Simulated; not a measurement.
Single-point calculation, with input and output: Cu₃₂O₃ (part 1 of 2)

System: Cu₃₂O₃ (defect cell, 35 atoms in the cell).
Method: DFT PBE, scalar-relativistic, plane waves, PAW, spin-polarised.

The structure derives from a Materials Project entry.

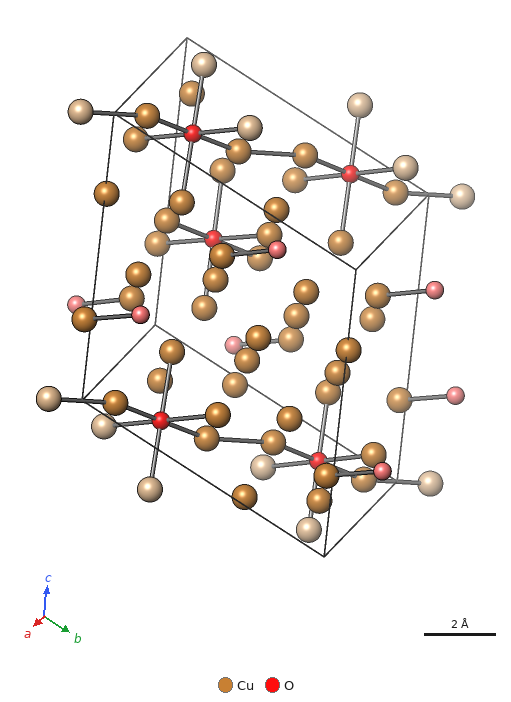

The structure (ball-and-stick view of the cell of the calculation, seen slightly off an axis; neighbours outside the cell are drawn fainter). An atom can appear more than once, as a periodic image.

### Key numbers

- outcome: converged
- electrons treated: 626
- free energy: −213700.5065 eV
- Fermi energy: 15.143 eV
- gap on the k-point mesh: none (metallic)
- net moment of the cell: 0.00 μB
- integrated absolute moment: 0.00 μB
- largest force (length of the vector): 0.009 eV/Å
- hardware: 4 threads of Intel Xeon @ 2.50GHz (Skylake/Cascade Lake), 16 GiB of memory available, shared host
- wall time: 3.8 min (CPU time 15 min)
- peak memory: 4.1 GiB

### Notes

The program warns: some starting moments were not kept. The k-point mesh is coarse for a cell of this size, so the results may not be converged.

### The input
```yaml
crystal:
  lattice:
    - [6.175568, 0.0, -5.436576]
    - [-6.175568, 0.0, -5.436576]
    - [0.0, 6.31918, 5.436576]
  atoms:
    - { symbol: Cu, position: [0.160462902, 0.8749186026, 0.5388004066] }
    - { symbol: Cu, position: [0.6645996753, 0.3791140247, 0.5390335017] }
    - { symbol: Cu, position: [0.6642622347, 0.8740445122, 0.0384885401] }
    - { symbol: Cu, position: [0.1650869551, 0.3747612417, 0.0382421512] }
    - { symbol: Cu, position: [0.8372393295, 0.6273435283, -0.0373642331] }
    - { symbol: Cu, position: [0.3362160417, 0.1263232595, -0.0371855692] }
    - { symbol: Cu, position: [0.340663366, 0.6260432754, 0.4619343145] }
    - { symbol: Cu, position: [0.8366066126, 0.1219780942, 0.4618439287] }
    - { symbol: Cu, position: [0.9074180515, 0.6293969885, 0.5363173896], spin: 0.2 }
    - { symbol: Cu, position: [0.427964594, 0.1071824975, 0.5344276852] }
    - { symbol: Cu, position: [0.4244605105, 0.6114305582, 0.0351437981] }
    - { symbol: Cu, position: [0.9220782342, 0.109519056, 0.0308953877] }
    - { symbol: Cu, position: [0.076846987, 0.8898671417, -0.0339694626] }
    - { symbol: Cu, position: [0.5793696748, 0.3919520714, -0.0295195224] }
    - { symbol: Cu, position: [0.5938044736, 0.8716177724, 0.4644265534], spin: 0.2 }
    - { symbol: Cu, position: [0.0732191901, 0.3936115116, 0.4658705484] }
    - { symbol: Cu, position: [0.7124495835, 0.7460634251, 0.7087829429], spin: 0.2 }
    - { symbol: Cu, position: [0.2029472397, 0.2443958846, 0.7236159124] }
    - { symbol: Cu, position: [0.2110682538, 0.7483913059, 0.2281674903] }
    - { symbol: Cu, position: [0.7058100637, 0.2527707193, 0.2294470216] }
    - { symbol: Cu, position: [0.9636606475, 0.9970926772, 0.7088585905], spin: 0.2 }
    - { symbol: Cu, position: [0.4799570063, 0.5216360784, 0.7238031079] }
    - { symbol: Cu, position: [0.4805169679, 1.0180826087, 0.2283312078] }
    - { symbol: Cu, position: [0.9775421821, 0.5240529895, 0.2289493749] }
    - { symbol: Cu, position: [0.7889270819, 0.7551730592, 0.292151812], spin: 0.2 }
    - { symbol: Cu, position: [0.2982847675, 0.2565824832, 0.2774612663] }
    - { symbol: Cu, position: [0.2902901576, 0.7527062526, 0.7726415354] }
    - { symbol: Cu, position: [0.7955509853, 0.2485812605, 0.7716119929] }
    - { symbol: Cu, position: [0.5375807371, 0.5039895324, 0.2921489406], spin: 0.2 }
    - { symbol: Cu, position: [0.0216468317, -0.0202731523, 0.2773332001] }
    - { symbol: Cu, position: [0.0207343141, 0.4828491808, 0.7724033233] }
    - { symbol: Cu, position: [0.5235704572, -0.023180053, 0.7716270216] }
    - { symbol: O, position: [0.2509690921, 0.2509181087, 0.5011799867] }
    - { symbol: O, position: [0.2504343283, 0.7503334525, -5.4548e-06] }
    - { symbol: O, position: [0.7502605007, 0.2502469295, -7.90358e-05] }
magnetization:
  spin_polarized: true
basis:
  ecutwfc: 420
  fft_grid_basis: typed
kpoints:
  mp_grid: { grid: [2, 2, 2] }
hamiltonian:
  xc: pbe
  pseudopotentials: { kind: paw }
scf:
  occupations: { method: gaussian, width: 0.05 }
output:
  forces: true
  stress: false
  eigenvalues: true
  bader: true
  write_density: true
  volumetric_format: npy
  populations: true
```

Command:
```bash
dft run input.yaml --threads 4 --pin off --max-ram 10240MiB --backend cpu --events-out ev --progress --plain --runs-dir out
```

### Log
```
Engine: dft, x86_64-unknown-linux-gnu
Pseudopotentials: kind: paw
Pseudopotential: Cu, paw, valence charge 19, recommended cutoff 420 eV (normal), Cu.paw
Pseudopotential: O, paw, valence charge 6, recommended cutoff 420 eV (normal), O.paw
Functional definition: PBE
  parameter kappa = 0.804
  parameter beta = 0.06672455060314922
  exchange = pbe_x(kappa = kappa, mu = beta*pi^2/3)
  correlation = pbe_c(beta = beta)
Crystal: 35 atoms, lattice volume = 424.320 Å³
Basis set: ecut = 420 eV, 8271 PW (Γ), exchange–correlation on 120×120×120 points (8 copies of the dense FFT grid, shifted against one another)
Bands: 377, of which v1, the nominal top of the filled ones, is band 313 counted from 1 (312 counted from 0)
Symmetry: 1 space group operations
Space group: P1 (ITA 1), of the structure as read, at distance tolerance 7.5e-5 Å
Magnetic group: BNS 1.1 (UNI 1), of the structure as read, at distance tolerance 7.5e-5 Å
k-points: 8
Non-local potential: Cu, projectors of the file, l = 0: 3, l = 1: 2, l = 2: 3, l = 3: 1
Non-local potential: O, projectors of the file, l = 0: 2, l = 1: 2, l = 2: 1
PAW form: soft (Blöchl's): semilocal exchange-correlation on the pseudo side does not see the compensation charge
PAW one-centre angular grid: Cu, 590 points (default); XC on 64 Gauss nodes
PAW one-centre angular grid: O, 110 points (default); XC on 64 Gauss nodes
Initial density: superposition of atomic densities (chi_scale 0.1, normalization cell, long waves kept (reshape's long-wave potential 0.47 eV rms))
Starting moments: Σ|m| = 1.2 μB on 6 of 35 sites
Initial wavefunctions: pseudopotential atomic-orbital guess
Functional: x = pbe(κ = 0.804, μ = 0.2195149727645171), c = pbe(β = 0.06672455060314922)
SCF iter   1: F=—  HF=-213728.753007 eV  |F-HF|=—  |Δ(HF+E_count)|=         —  Δρ=1.03e-1 (↑1.03e-1 ↓9.99e-2)  dr2=2.18e2  dr2_m=4.06e-1  M=0.057 μB ∫|m|=0.201 μB  β_m=0.30  ethr=3.10e-3  ⟨swp⟩=4.0  Hψ=17926  notcnv=0  defer=212
preconditioner: auto → Kerker (q_TF=auto, 2.911 Å⁻¹)  [metal: Δε(μ)=0.016 eV  Ē_g=9.283 eV  σ=0.050 eV  W_gap=0.17  n_scr=164 (ndim 8)  ℏωp=34.7 eV  f_vac=0.000  D(μ)=10.80/eV (n_scr^D=62)]
spin=Collinear: Kerker preconditioning applied to the charge; magnetization (m = ρ↑ − ρ↓) channel mixes plain (no charge-response kernel on spin).
SCF iter   2: F=—  HF=-213709.969114 eV  |F-HF|=—  |Δ(HF+E_count)|=    1.88e1  Δρ=3.70e-2 (↑3.70e-2 ↓3.18e-2)  dr2=3.57e1  dr2_m=1.99e-1  M=0.162 μB ∫|m|=0.201 μB  β_m=0.30  ethr=3.10e-3  ⟨swp⟩=3.0  Hψ=12193  notcnv=0  defer=892
SCF iter   3: F=—  HF=-213706.028252 eV  |F-HF|=—  |Δ(HF+E_count)|=    3.94e0  Δρ=3.01e-2 (↑2.99e-2 ↓3.01e-2)  dr2=3.16e1  dr2_m=1.19e-1  M=0.109 μB ∫|m|=0.139 μB  β_m=0.30  ethr=3.10e-3  ⟨swp⟩=2.4  Hψ=8270  notcnv=0  defer=884
SCF iter   4: F=—  HF=-213702.927248 eV  |F-HF|=—  |Δ(HF+E_count)|=    3.10e0  Δρ=1.59e-2 (↑1.59e-2 ↓1.49e-2)  dr2=1.06e1  dr2_m=6.34e-2  M=0.112 μB ∫|m|=0.129 μB  β_m=0.30  ethr=3.10e-3  ⟨swp⟩=2.4  Hψ=5772  notcnv=0  defer=884
SCF iter   5: F=—  HF=-213700.372069 eV  |F-HF|=—  |Δ(HF+E_count)|=    2.56e0  Δρ=1.78e-2 (↑1.77e-2 ↓1.78e-2)  dr2=3.06e0  dr2_m=3.41e-2  M=0.101 μB ∫|m|=0.109 μB  β_m=0.30  ethr=1.70e-3  ⟨swp⟩=2.2  Hψ=10052  notcnv=0  defer=872
SCF iter   6: F=—  HF=-213700.542698 eV  |F-HF|=—  |Δ(HF+E_count)|=   1.71e-1  Δρ=1.39e-2 (↑1.33e-2 ↓1.39e-2)  dr2=1.86e0  dr2_m=1.99e-2  M=0.080 μB ∫|m|=0.086 μB  β_m=0.30  ethr=4.89e-4  ⟨swp⟩=2.0  Hψ=5830  notcnv=0  defer=882
SCF iter   7: F=—  HF=-213700.631807 eV  |F-HF|=—  |Δ(HF+E_count)|=   8.91e-2  Δρ=7.55e-3 (↑7.30e-3 ↓7.55e-3)  dr2=6.71e-1  dr2_m=1.15e-2  M=0.063 μB ∫|m|=0.068 μB  β_m=0.30  ethr=2.98e-4  ⟨swp⟩=2.0  Hψ=5276  notcnv=0  defer=882
SCF iter   8: F=—  HF=-213700.327380 eV  |F-HF|=—  |Δ(HF+E_count)|=   3.04e-1  Δρ=3.41e-3 (↑3.34e-3 ↓3.41e-3)  dr2=1.03e-1  dr2_m=6.70e-3  M=0.051 μB ∫|m|=0.055 μB  β_m=0.30  ethr=1.07e-4  ⟨swp⟩=2.0  Hψ=8326  notcnv=0  defer=882
Mixer restart at iter 8: flushing history
spin-set hold released at iteration 8 (site moments contracting): the magnetisation degrees of freedom join the quasi-Newton model from the next iteration; the mixer history was flushed
SCF iter   9: F=—  HF=-213700.405421 eV  |F-HF|=—  |Δ(HF+E_count)|=   7.80e-2  Δρ=2.72e-3 (↑2.72e-3 ↓2.38e-3)  dr2=5.49e-2  dr2_m=3.84e-3  M=0.041 μB ∫|m|=0.044 μB  β_m=0.65  ethr=1.64e-5  ⟨swp⟩=2.0  Hψ=9268  notcnv=0  defer=882
SCF iter  10: F=—  HF=-213700.537481 eV  |F-HF|=—  |Δ(HF+E_count)|=   1.32e-1  Δρ=4.35e-3 (↑4.26e-3 ↓4.35e-3)  dr2=2.40e-1  dr2_m=3.35e-4  M=0.018 μB ∫|m|=0.019 μB  β_m=0.62  ethr=8.76e-6  ⟨swp⟩=2.0  Hψ=10300  notcnv=0  defer=882
SCF iter  11: F=—  HF=-213700.496586 eV  |F-HF|=—  |Δ(HF+E_count)|=   4.09e-2  Δρ=1.50e-3 (↑1.39e-3 ↓1.50e-3)  dr2=2.15e-2  dr2_m=1.04e-4  M=0.000 μB ∫|m|=0.006 μB  β_m=0.64  ethr=8.76e-6  ⟨swp⟩=2.0  Hψ=10300  notcnv=0  defer=882
SCF iter  12: F=—  HF=-213700.505827 eV  |F-HF|=—  |Δ(HF+E_count)|=   9.24e-3  Δρ=8.81e-4 (↑8.73e-4 ↓8.81e-4)  dr2=7.60e-3  dr2_m=1.30e-6  M=0.004 μB ∫|m|=0.004 μB  β_m=0.55  ethr=3.44e-6  ⟨swp⟩=2.0  Hψ=10282  notcnv=0  defer=882
SCF iter  13: F=—  HF=-213700.506505 eV  |F-HF|=—  |Δ(HF+E_count)|=   6.77e-4  Δρ=3.63e-4 (↑3.39e-4 ↓3.63e-4)  dr2=3.14e-3  dr2_m=1.09e-5  M=0.005 μB ∫|m|=0.006 μB  β_m=0.47  ethr=1.21e-6  ⟨swp⟩=2.0  Hψ=10017  notcnv=0  defer=882
SCF iter  14: F=—  HF=-213700.506271 eV  |F-HF|=—  |Δ(HF+E_count)|=   2.34e-4  Δρ=1.42e-4 (↑1.30e-4 ↓1.42e-4)  dr2=1.11e-3  dr2_m=6.59e-6  M=0.004 μB ∫|m|=0.004 μB  β_m=0.63  ethr=5.01e-7  ⟨swp⟩=1.9  Hψ=7640  notcnv=0  defer=882
SCF iter  15: F=—  HF=-213700.506175 eV  |F-HF|=—  |Δ(HF+E_count)|=   9.58e-5  Δρ=1.37e-4 (↑1.37e-4 ↓1.35e-4)  dr2=3.56e-4  dr2_m=9.04e-8  M=0.001 μB ∫|m|=0.001 μB  β_m=0.52  ethr=1.78e-7  ⟨swp⟩=2.0  Hψ=7924  notcnv=0  defer=882
SCF iter  16: F=—  HF=-213700.506134 eV  |F-HF|=—  |Δ(HF+E_count)|=   4.13e-5  Δρ=7.57e-5 (↑7.57e-5 ↓6.70e-5)  dr2=9.94e-5  dr2_m=8.59e-7  M=0.000 μB ∫|m|=0.001 μB  β_m=0.52  ethr=5.68e-8  ⟨swp⟩=2.0  Hψ=9522  notcnv=0  defer=882
SCF iter  17: F=—  HF=-213700.506498 eV  |F-HF|=—  |Δ(HF+E_count)|=   3.64e-4  Δρ=3.79e-5 (↑3.79e-5 ↓2.71e-5)  dr2=1.88e-5  dr2_m=7.49e-7  M=-0.000 μB ∫|m|=0.000 μB  β_m=0.70  ethr=1.59e-8  ⟨swp⟩=2.4  Hψ=7320  notcnv=0  defer=882
SCF iter  18: F=—  HF=-213700.506498 eV  |F-HF|=—  |Δ(HF+E_count)|=   1.76e-7  Δρ=3.03e-5 (↑2.92e-5 ↓3.03e-5)  dr2=1.08e-5  dr2_m=8.12e-8  M=-0.000 μB ∫|m|=0.000 μB  β_m=0.54  ethr=3.00e-9  ⟨swp⟩=2.0  Hψ=8047  notcnv=0  defer=882
SCF iter  19: F=—  HF=-213700.506496 eV  |F-HF|=—  |Δ(HF+E_count)|=   1.59e-6  Δρ=9.82e-6 (↑9.82e-6 ↓9.67e-6)  dr2=9.92e-7  dr2_m=3.36e-8  M=-0.000 μB ∫|m|=0.000 μB  β_m=0.50  ethr=1.72e-9  ⟨swp⟩=2.0  Hψ=7896  notcnv=0  defer=882
SCF iter  20: F=—  HF=-213700.506496 eV  |F-HF|=—  |Δ(HF+E_count)|=   7.62e-8  Δρ=5.78e-6 (↑5.78e-6 ↓5.07e-6)  dr2=3.81e-7  dr2_m=1.14e-8  M=-0.000 μB ∫|m|=0.000 μB  β_m=0.45  ethr=1.58e-10  ⟨swp⟩=2.0  Hψ=10148  notcnv=0  defer=882
SCF iter  21: F=—  HF=-213700.506496 eV  |F-HF|=—  |Δ(HF+E_count)|=   7.31e-9  Δρ=3.16e-6 (↑2.43e-6 ↓3.16e-6)  dr2=8.55e-8  dr2_m=3.29e-9  M=-0.000 μB ∫|m|=0.000 μB  β_m=0.54  ethr=1.60e-11  ⟨swp⟩=8.0  Hψ=29530  notcnv=0
SCF iter  22: F=—  HF=-213700.506496 eV  |F-HF|=—  |Δ(HF+E_count)|=   3.17e-8  Δρ=2.63e-6 (↑2.24e-6 ↓2.63e-6)  dr2=7.18e-8  dr2_m=1.14e-9  M=-0.000 μB ∫|m|=0.000 μB  β_m=0.54  ethr=1.37e-11  ⟨swp⟩=3.1  Hψ=15722  notcnv=0
SCF iter  23: F=-213700.506496 eV  HF=-213700.506496 eV  |F-HF|=3.75e-8  |Δ(HF+E_count)|=   5.53e-9  Δρ=1.48e-6 (↑1.48e-6 ↓1.38e-6)  dr2=3.14e-8  dr2_m=3.93e-10  M=-0.000 μB ∫|m|=0.000 μB  ethr=1.15e-11  ⟨swp⟩=3.1  Hψ=15711  notcnv=0
SCF 1 converged in 23 iterations: F = -213700.506496 eV  dr2 = 3.14e-8
  greatest PAW one-centre occupation: 1.000 electrons in one spin orbital (limit 2), on the Cu atom at site 29 (counted from 0), in its partial waves of l = 0
```

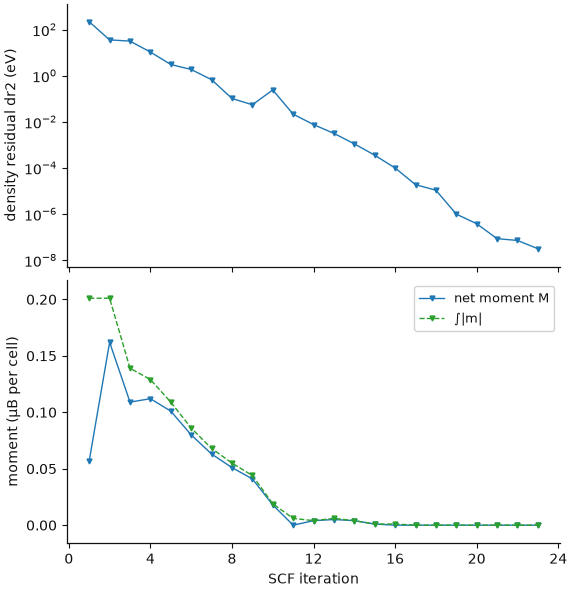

Convergence of the self-consistent field: density residual dr2 and magnetic moment against the SCF iteration. The residual comes down, with one marked jump up, by a factor of about 4, at step 10. The net moment goes from 0.1 to 0.0 μB per cell, and ∫|m| falls to zero.

```
WARN: the starting moments were not kept: the SCF closed with an absolute magnetisation of 3.1e-5 μB, where they sum to 1.2 μB in size (6 sites). That is at most 0.1 of that sum. Measured as dr2_m measures the in/out step, that magnetisation stands 7.5e-11 eV from none, at or under the dr2_threshold of 1.0e-7 eV: it is no larger than a step whose dr2_m would equal this threshold. The system may hold no moment; this SCF shows only that its start led to no more than that. To try another start: raise the starting moments (crystal.atoms[].spin, magnetization.per_species, magnetization.initial_magnetization, or on a non-collinear deck that types none of these the spinor_matrix: blocks that start its atoms; where the total moment is fixed, keep their sum and leave initial_magnetization as it is; typed ones take the place of any that the run laid by itself, positive ones on a crystal's lanthanoids without a Hubbard term where scf.initial_density.shell_occupations: [] is typed) or, if the notice of its spin-set hold's release reads "site moments contracting" or "site moments show no strong build", lengthen the hold (scf.mixing.spin_hold: { on: { confirm: 4 } }). Each may lead to a state that holds a moment. A second SCF, from the converged charge density, with the starting moments and any scf.initial_density.shell_occupations laid on it anew, would have followed, and was not run: the deck does not ask for one (magnetization.retry_lost_moments is false, the default). To let it run, set magnetization.retry_lost_moments: true and run the deck again, where that key's refused combinations let it; where memory then withholds it, that run's warning says so.
SCF converged after 23 iterations
Magnetization: -0.0000 μB (313.0000 up, 313.0000 down)
Absolute magnetization: 0.0000 μB (∫|ρ↑−ρ↓|, with the PAW one-centre terms)
Spin contamination: 0.0000 ħ² per cell (⟨S²⟩ above its minimum at these occupations)
Per-site moments (μB) at R_I (Å): [(-6.164483112493775e-7, 1.020372667771788), (-6.159780932442911e-7, 1.0205221862863811), (-2.851465258388207e-7, 1.0254696356987516), (-2.843530647341484e-7, 1.0255198457233172), (-2.8627541167133356e-7, 1.025176105891623), (-2.8534366421198703e-7, 1.0252139631868615), (-6.216224530961717e-7, 1.02042988064546), (-6.197060776052916e-7, 1.0203841101799573), (-1.3077555477420938e-6, 1.0393613099187569), (-4.99585049811847e-8, 0.8216210023145784), (-4.836918633658107e-7, 0.8024103985476307), (-6.180159001276434e-7, 0.8002689101003531), (-5.003603280666911e-7, 0.8025495216291927), (-6.139663026010022e-7, 0.8000032552729934), (-1.3022778415115871e-6, 1.0386998896097142), (-4.3268629087253015e-8, 0.8214768928031234), (-1.534450232217968e-6, 1.0402677244304723), (-1.4727876471815016e-7, 0.856266016265788), (-5.499902751947206e-7, 0.8532646682972136), (-8.899989681242124e-7, 0.8618948702148026), (-1.5335704002418938e-6, 1.0402032579359086), (-1.4604483098643445e-7, 0.8568362581540581), (-5.500854200783305e-7, 0.8536536121221985), (-8.817025599448571e-7, 0.8617989669585763), (-1.5366091012848412e-6, 1.0403452909137676), (-1.4892605937878807e-7, 0.8581252777687619), (-5.497965581470767e-7, 0.851952982042689), (-8.973972106319937e-7, 0.8604535349205837), (-1.533988565716804e-6, 1.0402680707510095), (-1.4809831208461076e-7, 0.8583689694036375), (-5.519025679022082e-7, 0.852489504976927), (-8.947886800398885e-7, 0.8601730283950001), (-3.951966861405336e-9, 0.8214768928031234), (-7.169217471262286e-7, 0.8024103985476307), (-2.354019862456123e-6, 0.8000032552729934)]
Free energy (F): -213700.506496 eV
Harris-Foulkes:  -213700.506496 eV  (|F-HF|=3.75e-8)
Internal energy: -213700.478098 eV  (E = F + TS)
E sigma→0 (E₀):  -213700.492297 eV
Entropy (-TS):   -0.028398 eV (-0.811 meV/atom)
Fermi energy:    15.142994 eV
--- Per-component energies (eV) ---
  E_band       = -12280.345782
  E_kinetic    = 10101.872370
  E_local      = -135926.217315  (includes V_loc(G=0)·N_el)
  E_nonlocal   = 12690.586681
  E_hartree    = 59739.169122
  E_xc         = -3065.548585
  E_vxc        = -3951.741733  (∫ρ·V_xc dr)
  E_paw        = -53744.408601  (= ΣΔE_a)
  E_vpaw       = -14673.194650  (= ΣTr[D̂ρ^β])
  E_aug_tail   = 0.015810  (compensation charges beyond the density's cutoff)
  E_ewald      = -103495.947580
  E_smearing   = -0.028398  (= −TS)
  E_closure    = 0.000000  (closes the sum)
  Σ components = -213700.506496   (vs F -213700.506496, Δ=0.00e0)
```
